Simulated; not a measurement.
## Charge state −1 of Cd_S in CdS (P6_3mc)

Aim: the structure, spin and electronic states of Cd_S in CdS (P6_3mc) with charge −1. The model is a cell of 72 host atoms with 1 S taken out and 1 Cd put in.

Program: an electronic-structure code. Level of theory: plane-wave PAW DFT, r2SCAN and PBEsol; relaxation and single points of a defect supercell at fixed charge in a uniform background. Results are calculated unless marked as measured.

## (1) Starting point

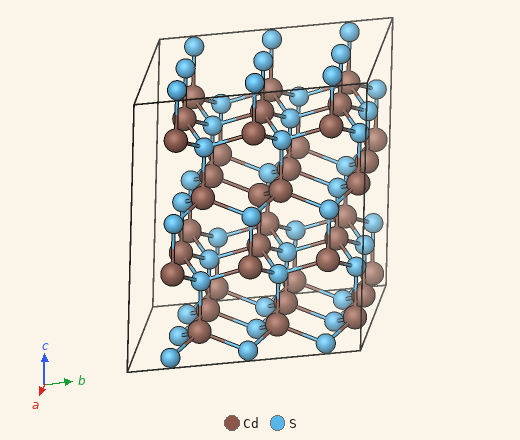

The cell as given, slightly off an axis (cadmium brown, sulfur blue). Some periodic images of atoms are drawn too.

The cell holds 72 atoms: 37 Cd and 35 S. Its edges and angles: a = 12.492 Å, b = 12.492 Å, c = 13.535 Å, α = 90.0°, β = 90.0°, γ = 120.0°. It derives from CdS (space group P6_3mc). Nearest the centre at fractional (0.556, 0.444, 0.438): Cd35 at 0.00 Å, Cd30 at 2.54 Å, Cd62 at 2.54 Å, Cd38 at 2.54 Å, Cd33 at 2.55 Å, S32 at 4.15 Å, S28 at 4.15 Å, S64 at 4.15 Å. The cell carries charge −1.

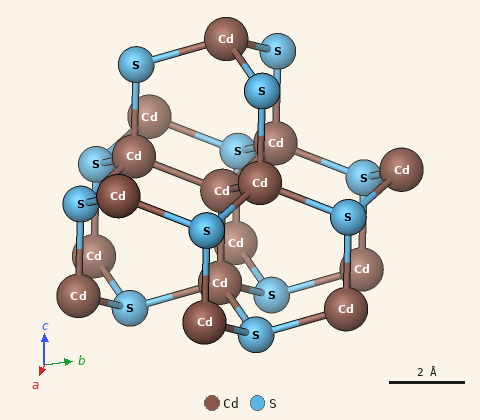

The atoms within 5 Å of the centre.

Screening for the image-charge correction: ε∞ = (6.29, 6.29, 6.38), ε0 = (9.82, 9.82, 10.49), computed on the host (DFPT, PBEsol, on the r2SCAN cell), and a cell off the functional's own equilibrium shifts the ionic part.

The cell's shortest repeat is 12.5 Å.

The total moment is held at 1 μB.

## (2) Geometry, r2SCAN

Each atom starts 0.05 Å or so off its site in a random direction: a symmetric start keeps its symmetry, and would miss off-centre moves and Jahn–Teller distortions. Forces are taken at one point at (¼, ¼, ¼). The cell holds 1 electron more than the neutral one, with a uniform background that keeps it neutral on the whole. The electron count is odd, so at least one spin is unpaired; this run locks the moment at 1 μB.

File qm1_M1.relax/input.yaml:

```yaml
crystal:
  lattice:
    - [12.49167814, -9.0e-08, 0.0]
    - [-6.245839, 10.81811065, 0.0]
    - [0.0, 0.0, 13.53501593]
  atoms:
    - { symbol: Cd, position: [0.22222222, 0.11111111, 0.25005261] }
    - { symbol: Cd, position: [0.11111111, 0.22222222, 5.261e-05] }
    - { symbol: S, position: [0.22222222, 0.11111111, 0.43844739] }
    - { symbol: S, position: [0.11111111, 0.22222222, 0.18844739] }
    - { symbol: Cd, position: [0.22222222, 0.11111111, 0.75005261] }
    - { symbol: Cd, position: [0.11111111, 0.22222222, 0.50005261] }
    - { symbol: S, position: [0.22222222, 0.11111111, 0.93844739] }
    - { symbol: S, position: [0.11111111, 0.22222222, 0.68844739] }
    - { symbol: Cd, position: [0.22222222, 0.44444444, 0.25005261] }
    - { symbol: Cd, position: [0.11111111, 0.55555556, 5.261e-05] }
    - { symbol: S, position: [0.22222222, 0.44444444, 0.43844739] }
    - { symbol: S, position: [0.11111111, 0.55555556, 0.18844739] }
    - { symbol: Cd, position: [0.22222222, 0.44444444, 0.75005261] }
    - { symbol: Cd, position: [0.11111111, 0.55555556, 0.50005261] }
    - { symbol: S, position: [0.22222222, 0.44444444, 0.93844739] }
    - { symbol: S, position: [0.11111111, 0.55555556, 0.68844739] }
    - { symbol: Cd, position: [0.22222222, 0.77777778, 0.25005261] }
    - { symbol: Cd, position: [0.11111111, 0.88888889, 5.261e-05] }
    - { symbol: S, position: [0.22222222, 0.77777778, 0.43844739] }
    - { symbol: S, position: [0.11111111, 0.88888889, 0.18844739] }
    - { symbol: Cd, position: [0.22222222, 0.77777778, 0.75005261] }
    - { symbol: Cd, position: [0.11111111, 0.88888889, 0.50005261] }
    - { symbol: S, position: [0.22222222, 0.77777778, 0.93844739] }
    - { symbol: S, position: [0.11111111, 0.88888889, 0.68844739] }
    - { symbol: Cd, position: [0.55555556, 0.11111111, 0.25005261] }
    - { symbol: Cd, position: [0.44444444, 0.22222222, 5.261e-05] }
    - { symbol: S, position: [0.55555556, 0.11111111, 0.43844739] }
    - { symbol: S, position: [0.44444444, 0.22222222, 0.18844739] }
    - { symbol: Cd, position: [0.55555556, 0.11111111, 0.75005261] }
    - { symbol: Cd, position: [0.44444444, 0.22222222, 0.50005261] }
    - { symbol: S, position: [0.55555556, 0.11111111, 0.93844739] }
    - { symbol: S, position: [0.44444444, 0.22222222, 0.68844739] }
    - { symbol: Cd, position: [0.55555556, 0.44444444, 0.25005261] }
    - { symbol: Cd, position: [0.44444444, 0.55555556, 5.261e-05] }
    - { symbol: Cd, position: [0.55555556, 0.44444444, 0.43844739] }
    - { symbol: S, position: [0.44444444, 0.55555556, 0.18844739] }
    - { symbol: Cd, position: [0.55555556, 0.44444444, 0.75005261] }
    - { symbol: Cd, position: [0.44444444, 0.55555556, 0.50005261] }
    - { symbol: S, position: [0.55555556, 0.44444444, 0.93844739] }
    - { symbol: S, position: [0.44444444, 0.55555556, 0.68844739] }
    - { symbol: Cd, position: [0.55555556, 0.77777778, 0.25005261] }
    - { symbol: Cd, position: [0.44444444, 0.88888889, 5.261e-05] }
    - { symbol: S, position: [0.55555556, 0.77777778, 0.43844739] }
    - { symbol: S, position: [0.44444444, 0.88888889, 0.18844739] }
    - { symbol: Cd, position: [0.55555556, 0.77777778, 0.75005261] }
    - { symbol: Cd, position: [0.44444444, 0.88888889, 0.50005261] }
    - { symbol: S, position: [0.55555556, 0.77777778, 0.93844739] }
    - { symbol: S, position: [0.44444444, 0.88888889, 0.68844739] }
    - { symbol: Cd, position: [0.88888889, 0.11111111, 0.25005261] }
    - { symbol: Cd, position: [0.77777778, 0.22222222, 5.261e-05] }
    - { symbol: S, position: [0.88888889, 0.11111111, 0.43844739] }
    - { symbol: S, position: [0.77777778, 0.22222222, 0.18844739] }
    - { symbol: Cd, position: [0.88888889, 0.11111111, 0.75005261] }
    - { symbol: Cd, position: [0.77777778, 0.22222222, 0.50005261] }
    - { symbol: S, position: [0.88888889, 0.11111111, 0.93844739] }
    - { symbol: S, position: [0.77777778, 0.22222222, 0.68844739] }
    - { symbol: Cd, position: [0.88888889, 0.44444444, 0.25005261] }
    - { symbol: Cd, position: [0.77777778, 0.55555556, 5.261e-05] }
    - { symbol: S, position: [0.88888889, 0.44444444, 0.43844739] }
    - { symbol: S, position: [0.77777778, 0.55555556, 0.18844739] }
    - { symbol: Cd, position: [0.88888889, 0.44444444, 0.75005261] }
    - { symbol: Cd, position: [0.77777778, 0.55555556, 0.50005261] }
    - { symbol: S, position: [0.88888889, 0.44444444, 0.93844739] }
    - { symbol: S, position: [0.77777778, 0.55555556, 0.68844739] }
    - { symbol: Cd, position: [0.88888889, 0.77777778, 0.25005261] }
    - { symbol: Cd, position: [0.77777778, 0.88888889, 5.261e-05] }
    - { symbol: S, position: [0.88888889, 0.77777778, 0.43844739] }
    - { symbol: S, position: [0.77777778, 0.88888889, 0.18844739] }
    - { symbol: Cd, position: [0.88888889, 0.77777778, 0.75005261] }
    - { symbol: Cd, position: [0.77777778, 0.88888889, 0.50005261] }
    - { symbol: S, position: [0.88888889, 0.77777778, 0.93844739] }
    - { symbol: S, position: [0.77777778, 0.88888889, 0.68844739] }
  host:
    repeats: [3, 3, 2]
    atoms:
      - { symbol: Cd, position: [0.66666667, 0.33333333, 0.50010522] }
      - { symbol: Cd, position: [0.33333333, 0.66666667, 0.00010522] }
      - { symbol: S, position: [0.66666667, 0.33333333, 0.87689478] }
      - { symbol: S, position: [0.33333333, 0.66666667, 0.37689478] }
total_charge: -1
basis:
  ecutwfc: 500
  xc_grid: 2
hamiltonian:
  xc: r2scan
  pseudopotentials: { kind: paw, paw: { folder: soft_1 } }
kpoints:
  mp_grid: { grid: [1, 1, 1], shift: [0.25, 0.25, 0.25] }
magnetization:
  spin_polarized: true
  initial_magnetization: 1
  spin_locking: { lock_magnetization: hard }
scf:
  occupations: { method: fixed }
  max_iter: 80
output:
  forces: true
  charged_corrections:
    epsilon: [6.29, 6.29, 6.38]
    static_epsilon: [9.82, 9.82, 10.49]
    defect_position: [0.555556, 0.444444, 0.438447]
relax:
  f_tol: 0.02
  max_steps: 80
  random_displacement: { amplitude: 0.05, seed: 1499 }
checkpoint:
  write: "../qm1_M1.relax.run"
  compress: false
  write_wavefunctions: true
  write_every: 100000
```

Started as:

```sh
dft run input.yaml --threads 32 --pin off --max-ram 56524MiB --backend cuda --events-out ev --progress --plain --runs-dir out --max-vram 78GiB
```

The log of the run:

```text
Warning: This run holds its total moment fixed (magnetization.spin_locking.lock_magnetization: hard) and mixes its density by anderson or broyden (scf.mixing.algorithm, typed or taken by auto). Slabs  [...]
Engine: dft, aarch64-unknown-linux-gnu
[...]
Pseudopotential: Cd, paw, valence charge 20, recommended cutoff 500 eV (meta_gga), soft_1/Cd.paw
Pseudopotential: S, paw, valence charge 6, recommended cutoff 500 eV (meta_gga), soft_1/S.paw
Functional definition: r2SCAN
[...]
Crystal: 72 atoms, lattice volume = 1829.073 Å³
Basis set: ecut = 500 eV, 46549 PW (Γ), exchange–correlation on 192×192×200 points (8 copies of the dense FFT grid, shifted against one another)
[...]
SCF iter  13: F=-337673.288313 eV  HF=-337673.288313 eV  |F-HF|=4.53e-7  |Δ(HF+E_count)|=   1.17e-5  Δρ=1.01e-5 (↑1.01e-5 ↓9.57e-6)  dr2=6.73e-6  dr2_τ=6.62e-8  dr2_m=8.98e-8  M=1.000 μB ∫|m|=2.187 μB [...]
SCF 1 converged in 13 iterations: F = -337673.288313 eV  dr2 = 6.73e-6
[...]
relax step   1: F+E_penalty+E_count = -337673.28831302 eV  Δ(F+E_penalty+E_count) = +0.000e0 eV  max|allowed force component| = 8.375e-1 eV/Å  Δτ_max = 0.0000 Å  (13 SCF iters, dr2 threshold 1.00e-5 e [...]
[... the SCF cycles and remarks between the steps are left out from here to the last step ...]
relax step   9: F+E_penalty+E_count = -337674.56499953 eV  Δ(F+E_penalty+E_count) = +6.846e-4 eV  max|allowed force component| = 3.608e-2 eV/Å  Δτ_max = 0.0682 Å  (11 SCF iters, rejected (line search) [...]
relax step  11: F+E_penalty+E_count = -337674.56811642 eV  Δ(F+E_penalty+E_count) = -6.706e-4 eV  max|allowed force component| = 1.935e-2 eV/Å  Δτ_max = 0.0256 Å  (10 SCF iters, accepted)
[...]
relax step  19: F+E_penalty+E_count = -337674.67900969 eV  Δ(F+E_penalty+E_count) = -1.633e-3 eV  max|allowed force component| = 1.836e-2 eV/Å  Δτ_max = 0.0232 Å  (9 SCF iters, accepted)
[...]
```

It took 46 s on 1 × NVIDIA GB200 with 32 threads of Arm Neoverse V2, shared host; peak memory 4.7 GiB.

Relaxation path:

```
step  energy less that of the first step (eV)  largest force component (eV/Å)
   1                                   0.0000                          0.8375
   2                                  -0.8863                          0.2718
   3                                  -1.0703                          0.2797
   4                                  -1.1694                          0.3225
   5                                  -1.2293                          0.1702
   6                                  -1.2636                          0.1051
   7                                  -1.2469                          0.1186
   8                                  -1.2774                          0.0279
   9                                  -1.2767                          0.0361
  10                                  -1.2791                          0.0135
  11                                  -1.2798                          0.0193
  12                                  -1.2833                          0.0430
  13                                  -1.2936                          0.0761
  14                                  -1.3127                          0.1134
  15                                  -1.3394                          0.2777
  16                                  -1.3739                          0.0559
  17                                  -1.3822                          0.0817
  18                                  -1.3891                          0.0360
  19                                  -1.3907                          0.0184
```

Relaxation steps 7, 9 were tried and not accepted.

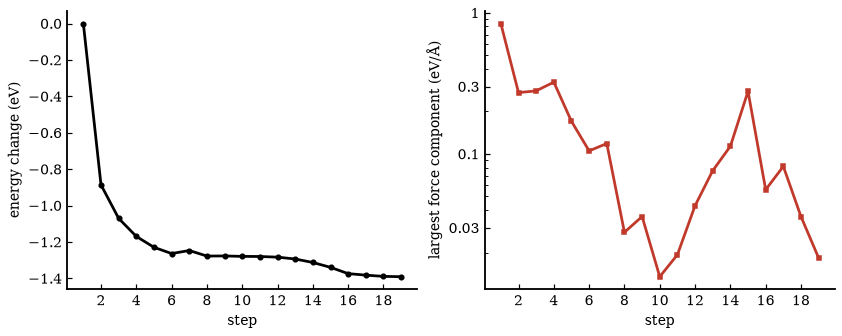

Energy and largest force along the relaxation.

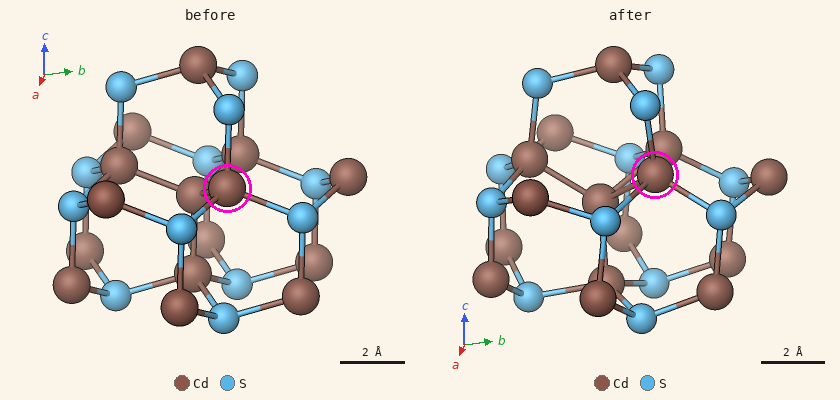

Before and after: the atoms that start within 5 Å of the centre. Cd62, which moves most, is ringed if it is among them.

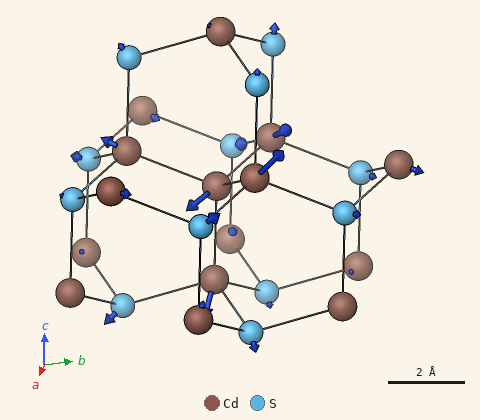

Displacements in the relaxation from the typed sites near the centre, exaggerated, the mean shift taken out; the longest in the cell stands for 0.80 Å.

The atoms that moved most (Å, from the sites as typed, ahead of the random displacement, the mean shift of all atoms taken out):

```
atom      dx      dy      dz  length
Cd62  -0.717   0.304   0.199   0.804
Cd38   0.524   0.288   0.277   0.659
Cd35  -0.135  -0.376  -0.366   0.542
Cd33   0.102  -0.094  -0.447   0.468
 S11   0.259   0.180   0.108   0.333
Cd30  -0.121  -0.283   0.099   0.323
 S59  -0.235   0.185   0.096   0.314
 S28   0.022  -0.189  -0.210   0.284
```

The largest force component ends at 0.0184 eV/Å, within the tolerance of 0.02 eV/Å. The energy fell by 1.39 eV, counted from the randomly displaced start.

Neighbours of Cd35 at the end:

```
atom  distance (Å)
Cd30         2.651
Cd33         2.657
Cd38         2.773
Cd62         2.783
 S11         3.841
 S28         3.919
 S27         3.992
  S3         4.012
 S36         4.016
```

## (3) Single point

Defect states can disperse in a cell of this size, so the energy is taken again at a 2×2×2 shifted mesh, on the relaxed structure. This run also reports how far each state near the gap is spread, and the spin density at the nuclei.

The sampling is now a 2×2×2 shifted mesh.

File qm1_M1.point/input.yaml:

```yaml
crystal:
  checkpoint: "../qm1_M1.relax.run"
  host: checkpoint
total_charge: -1
basis:
  ecutwfc: 500
  xc_grid: 2
hamiltonian:
  xc: r2scan
  pseudopotentials: { kind: paw, paw: { folder: soft_1 } }
kpoints:
  mp_grid: { grid: [2, 2, 2], shift: [0.5, 0.5, 0.5] }
magnetization:
  spin_polarized: true
  initial_magnetization: 1
  spin_locking: { lock_magnetization: hard }
scf:
  occupations: { method: fermi_dirac, width: 0.01 }
  max_iter: 80
output:
  forces: true
  eigenvalues: true
  charged_corrections:
    epsilon: [6.29, 6.29, 6.38]
    static_epsilon: [9.82, 9.82, 10.49]
    defect_position: [0.555556, 0.444444, 0.438447]
  eigenstates: { localisation: true }
  populations: true
  efg: {}
checkpoint:
  read: "../qm1_M1.relax.run"
  write: "../qm1_M1.point.run"
  compress: false
  write_wavefunctions: false
  write_every: 100000
```

The log of the run:

```text
[...]
crystal.checkpoint: the structure is that of <dir>, a `relax` run, at its step 19: its result, under r2scan at a charge of -1 e; 72 atoms read, 0 with a starting moment; crystal.structure_sha256 for t [...]
Cd: output.efg is read without spin–orbit coupling, which moves field gradients at and beside such atoms by some per cent and up to a factor of two; PAW files take it under magnetization.noncollinear  [...]
[...]
Crystal: 72 atoms, lattice volume = 1829.073 Å³
Basis set: ecut = 500 eV, 46549 PW (Γ), exchange–correlation on 192×192×200 points (8 copies of the dense FFT grid, shifted against one another)
[...]
k-points: 4 of 8 (time reversal used)
[...]
SCF iter   1: F=—  HF=-337673.886344 eV  |F-HF|=—  |Δ(HF+E_count)|=         —  Δρ=4.35e-4 (↑4.35e-4 ↓4.24e-4)  dr2=2.21e-2  dr2_τ=1.04e-4  dr2_m=4.67e-4  M=1.000 μB ∫|m|=1.121 μB  β_m=1.20  ethr=2.55e [...]
[...]
SCF 1 converged in 11 iterations: F = -337673.897654 eV  dr2 = 2.79e-8
[...]
SCF converged after 11 iterations
[...]
--- Löwdin populations: 72 sites ---
[...]
spilling = 0.007793 (of n_electrons = 951.000000)
[...]
```

Elapsed: 17 s, on 1 × NVIDIA GB200 with 32 threads; peak memory 6 GiB; 4.1 min of CPU time.

Under r2SCAN at a 2×2×2 shifted mesh the largest force component on this structure is 0.09 eV/Å.

From eigenstates.tsv, first k-point; energies on the run's zero. The participation number counts the atoms that a state is spread over, of 72; bands count from 0.

```
spin  band  energy (eV)  occupation  participation  largest share on  share
down   469        5.984        1.00           43.8               S59   0.05
down   470        6.007        1.00           43.5               S39   0.05
down   471        6.052        1.00           37.8               S59   0.07
down   472        6.130        1.00           48.4               S51   0.03
down   473        6.176        1.00           48.1                S3   0.04
down   474        7.825        1.00           10.5              Cd35   0.22
down   475        8.800        0.00           10.7              Cd35   0.21
down   476        9.060        0.00           21.7              Cd35   0.14
down   477        9.296        0.00           56.4              Cd35   0.05
down   478        9.837        0.00           65.4              Cd10   0.03
down   479        9.863        0.00           60.1              Cd35   0.04
  up   470        5.994        1.00           42.2               S39   0.05
  up   471        6.024        1.00           39.7               S59   0.07
  up   472        6.120        1.00           47.9               S51   0.03
  up   473        6.162        1.00           48.0               S52   0.04
  up   474        7.693        1.00           10.8              Cd35   0.20
  up   475        8.252        1.00            8.4              Cd35   0.24
  up   476        9.000        0.00           18.0              Cd35   0.15
  up   477        9.277        0.00           60.6              Cd35   0.05
  up   478        9.806        0.00           65.8              Cd37   0.03
  up   479        9.847        0.00           60.0              Cd35   0.04
  up   480        9.998        0.00           64.6              Cd21   0.03
```

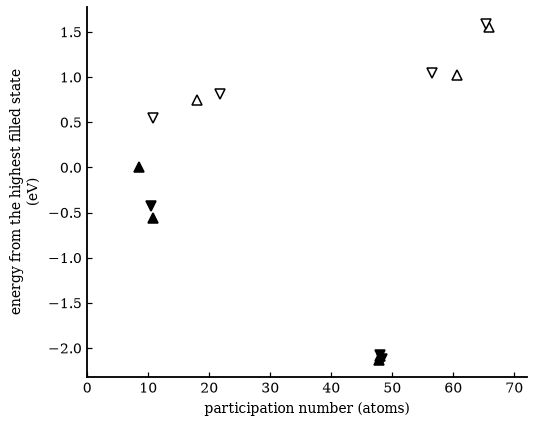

States next to the filling edge at the first k-point: energy against spread. Filled marks are occupied, open marks empty; triangles up and down are the spins.

Under r2SCAN at the first k-point of a 2×2×2 shifted mesh, the highest filled state is spin up, spread over 8 of 72 atoms, and the lowest empty one, 0.55 eV above it, is spin down, spread over 11 of 72 atoms.

The largest moments in the atoms' spheres: Cd30 0.06, Cd35 0.06, Cd33 0.05, S3 0.04, S32 0.03, S60 0.03 μB.

(Continued in part 2 of 2.)

[Logs are printed without paths, hosts, clocks, repeated set-up lines and the standing remarks that a program may print on its own settings, such as how far it seeks lower states.]

[Hosts, paths, dates, database ids (printed as entryN), source tags and the programs' standing remarks are cut or masked in the printed files.]

[A defect's name tells the site on which it was built; relaxed atoms can leave that site.]

[For some hosts the program warned that the k-mesh of the response run may be too coarse for force constants and the static dielectric constant; such warnings are not shown here.]
